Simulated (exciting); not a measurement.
# Electron–core-hole interaction in the O K spectrum of ThSeO, part 2 of 2

Aim: the O K absorption edge of ThSeO with the electron–hole interaction treated explicitly, and what each term of the kernel does.

exciting sodium; X-ray absorption, core-level Bethe-Salpeter equation, exchange and statically screened direct term, Tamm-Dancoff, all-electron LAPW+lo LDA.

So far. Step 5 (Independent particles): Maxima (height): 2.6 eV (0.58), 6.2 eV (0.89), 11.6 eV (0.36), 12.9 eV (0.35) and 15.0 eV (0.37); 3 lower ones aren't listed. Against the singlet run the r.m.s. difference is 58 %. Moving the earlier curve by +1.7 eV leaves 29 %. The highest maximum lies at 6.2 eV (0.89), against 0.8 eV (1.00). Step 6 (Exchange alone): Maxima (height): 2.6 eV (0.55), 6.2 eV (0.88), 11.6 eV (0.37), 12.9 eV (0.35) and 15.0 eV (0.38); 3 lower ones aren't listed.

### Step 8. Coarser mesh

Changed against the first singlet run: k mesh from 3×3×2 to 2×2×1.

input.xml reads:

```
<input>
  <title>ThSeO</title>
  <structure speciespath="." autormt="false" epslat="1.0e-5">
    <crystal>
      <basevect>7.6307140898 0.0000000000 0.0000000000</basevect>
      <basevect>0.0000000000 7.6307140898 0.0000000000</basevect>
      <basevect>0.0000000000 0.0000000000 13.2847746537</basevect>
    </crystal>
    <species speciesfile="Th.xml" rmt="2.464">
      <atom coord="0.5000000000 0.0000000000 0.8200000000"/>
      <atom coord="0.0000000000 0.5000000000 0.1800000000"/>
    </species>
    <species speciesfile="Se.xml" rmt="2.300">
      <atom coord="0.5000000000 0.0000000000 0.3700000000"/>
      <atom coord="0.0000000000 0.5000000000 0.6300000000"/>
    </species>
    <species speciesfile="O.xml" rmt="1.904">
      <atom coord="0.5000000000 0.5000000000 0.0000000000"/>
      <atom coord="0.0000000000 0.0000000000 0.0000000000"/>
    </species>
  </structure>
  <groundstate do="skip" xctype="LDA_PW" ngridk="4 4 2" rgkmax="7" gmaxvr="14" nempty="8" swidth="0.001" maxscl="100" epsengy="1e-5"/>
  <xs xstype="BSE" ngridk="2 2 1" ngridq="2 2 1" vkloff="0.097 0.273 0.493" rgkmax="7" nempty="67" gqmax="3" lmaxapwwf="5" lmaxemat="2" broad="0.01654" tevout="true">
    <energywindow intv="18.056 19.673" points="439"/>
    <screening screentype="full" nempty="95"/>
    <BSE xas="true" xasspecies="3" xasatom="1" xasedge="K" bsetype="singlet" nstlxas="1 63"/>
    <qpointset>
      <qpoint>0 0 0</qpoint>
    </qpointset>
    <plan>
      <doonly task="xsgeneigvec"/>
      <doonly task="writepmatxs"/>
      <doonly task="scrgeneigvec"/>
      <doonly task="scrwritepmat"/>
      <doonly task="screen"/>
      <doonly task="scrcoulint"/>
      <doonly task="exccoulint"/>
    </plan>
  </xs>
</input>
```

input.xml for the last start (plan only) reads:

```
  <plan>
    <doonly task="bse"/>
  </plan>
```

Command:

```
$ OMP_NUM_THREADS=1 mpirun -n 4 exciting
$ OMP_NUM_THREADS=4 exciting
```

Numbers of over 12 decimals in the logs are rounded to 6 here.

What it wrote:

```text
| EXCITING SODIUM started for task xsgeneigvec ( 301)                          =
One-shot GS runs for BSE calculations
One-shot GS runs for k+qmt/2 grids
Info(xsgeneigvec): Generating eigenvectors for Q-point      1
Info(xsgeneigvec): Generation of eigenvectors finished
| EXCITING SODIUM started for task writepmatxs ( 320)                          =
Info(writepmatxs): Momentum matrix elements finished
| EXCITING SODIUM started for task scrgeneigvec ( 401)                         =
One-shot GS runs for BSE calculations
One-shot GS runs for k+qmt/2 grids
[...]
Info(setup_bse_block): Setting up RR part of hamiltonian
Info(setup_bse_block): Singlet spin state
Info(bse): Diagonalizing RR Hamiltonian (TDA)
Info(bse): Invoking Lapack routine ZHEEVR
       504 eigen solutions found in the interval:
         i1=       1 i2=     504
Info(bse): Writing excition energies and oscillator strengths to text file.
Info(makespectrum_dist): Making spectrum using formula for coupling with time reversed AR basis.
Info(makespectrum_dist): Using formalism for vanishing momentum transfer.
Info(writederived): Writing quantities derived from the macroscopic dielectric function.
Info(bselauncher): Spectrum finished for iqmt=  1
Info(bselauncher): All done for BSE type singlet
```

Wall time 2.9 min (4 MPI ranks of Arm Neoverse V1, shared host).

These settings are cheaper. The spectrum differs from the singlet run by 17 % r.m.s. The highest maximum lies at 4.3 eV (1.07), against 0.8 eV (1.00). The first bright state moves from 0.50 to 0.20 eV. The lowest bare transition of this run lies at 0.83 eV, against 0.35. A coarse mesh samples few band energies, and it inflates the long-range part of the attraction.

```tsv
E (eV)	first run	this run
-3.0	0.03	0.03
-2.0	0.05	0.05
-1.0	0.10	0.09
0.0	0.35	0.34
1.0	0.99	0.91
2.0	0.73	0.58
3.0	0.66	0.64
4.0	0.86	0.97
5.0	0.70	0.77
6.0	0.45	0.45
7.0	0.32	0.29
8.0	0.20	0.43
9.0	0.25	0.26
10.0	0.28	0.28
11.0	0.28	0.21
12.0	0.24	0.18
13.0	0.22	0.14
14.0	0.24	0.16
15.0	0.23	0.22
16.0	0.16	0.18
17.0	0.16	0.25
18.0	0.17	0.18
19.0	0.18	0.20
20.0	0.13	0.16
21.0	0.15	0.14
22.0	0.12	0.11
23.0	0.13	0.15
```

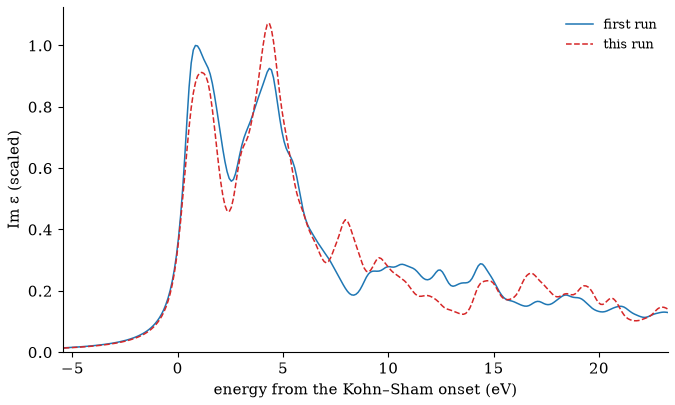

This run beside the first singlet run.

### Step 9. The levels of theory side by side

```tsv
level	curve passes 0.15 (eV)	highest maximum (eV)	its height
IP	0.9	6.2	0.89
RPA	0.9	6.2	0.88
singlet	-0.6	0.8	1.00
```

```tsv
E (eV)	IP	RPA	singlet
-3.0	0.01	0.01	0.03
-2.0	0.02	0.02	0.05
-1.0	0.03	0.03	0.10
0.0	0.06	0.05	0.35
1.0	0.18	0.17	0.99
2.0	0.44	0.41	0.73
3.0	0.49	0.48	0.66
4.0	0.47	0.45	0.86
5.0	0.70	0.67	0.70
6.0	0.87	0.86	0.45
7.0	0.66	0.67	0.32
8.0	0.42	0.44	0.20
9.0	0.25	0.26	0.25
10.0	0.30	0.30	0.28
11.0	0.34	0.34	0.28
12.0	0.33	0.33	0.24
13.0	0.34	0.34	0.22
14.0	0.28	0.28	0.24
15.0	0.37	0.38	0.23
16.0	0.25	0.26	0.16
17.0	0.20	0.21	0.16
18.0	0.21	0.21	0.17
19.0	0.24	0.25	0.18
20.0	0.21	0.22	0.13
21.0	0.20	0.20	0.15
22.0	0.18	0.18	0.12
23.0	0.17	0.17	0.13
```

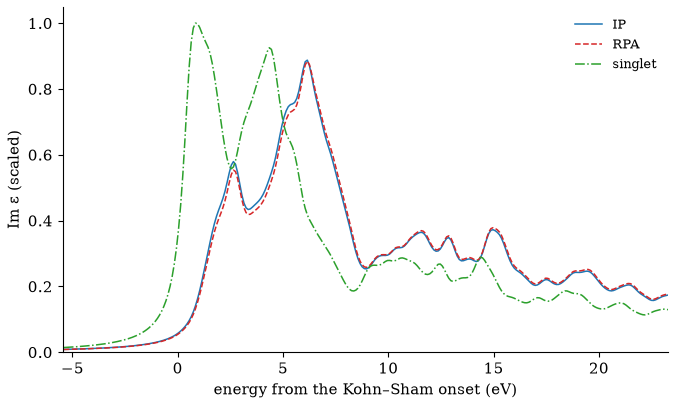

The spectrum at each level.

### Step 10. What came out

```yaml
absorber_and_edge: O K, atom 5
surroundings: 4 Th at 2.38 Å (tetrahedral, site symmetry -4m2)
first_bright_state: 0.50 eV from the Kohn–Sham onset, on this mesh
highest_maximum: 0.8 eV
cost_of_the_bse_run: 14 min on 4 MPI ranks of Arm Neoverse V1, shared host; the last task ran on as many threads
```

In words: Is a core exciton bound? Undecided on this mesh: the first bright state (over 5 % of the brightest) lies at 0.50 eV from the Kohn–Sham onset and at 0.15 eV from the lowest bare transition of its own mesh; weaker or dark states reach down to -0.04 eV. Exchange alone changes the independent-particle spectrum by 3 % r.m.s. A mesh of 18 points doesn't converge binding energies, and fine structure above the first lines is partly noise of the mesh. Exchange and the short-range direct term aren't converged in the kernel cutoff. The zero comes from the unshifted 4×4×2 ground-state mesh; it is exact only where the band minimum lies on that mesh. The Kohn–Sham onset, 503 eV, is no photon energy: the scale needs a rigid shift. No quasiparticle correction widens the gap or stretches the bands. Vibrations and energy-dependent lifetimes are left out. The structure is a published determination, not relaxed.

[Banner, clock and machine lines of the logs are left out without a mark of their own.]

[Logs are printed without paths, hosts, clocks, repeated set-up lines and the standing remarks that a program may print on its own settings, such as how far it seeks lower states.]

[Hosts, paths, dates, database ids (printed as entryN), source tags and the programs' standing remarks are cut or masked in the printed files.]
